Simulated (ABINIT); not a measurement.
# Band structure of Au₂S

Au₂S in the cubic space group Pn3̄m, with a = 5.274 Å. The bands below were calculated in ABINIT with the LDA functional (a plane-wave cutoff of 762 eV). Dots are the computed points. Zero is the top of the valence band.

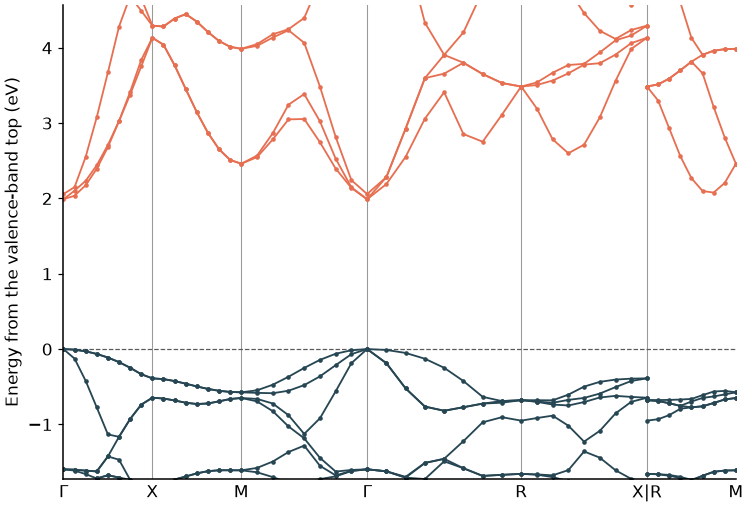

Both band edges lie at Γ on this path. The gap is 1.99 eV and direct on this path, to within 0.01 eV. LDA as a rule gives too small a gap, so the measured one is probably larger. Spin–orbit coupling is left out; with Au in the crystal it would split and shift some of these bands, gaps included. The structure is taken as given: this run doesn't tell whether it is the form that the compound takes at room conditions.

Measured cost of this study's runs, whether or not they are used above (ABINIT, LDA, Au2S, 6 atoms, cutoff 28 Ha), all on 8 MPI ranks of Intel Xeon Platinum 8488C (Sapphire Rapids), shared host:

| run | k-mesh | wall time |
| --- | --- | --- |
| SCF | 4×4×4 | 29 s |
| bands | – | 49 s |

Each time is that of one step. Some steps read the files of earlier runs, which need not all be listed here.
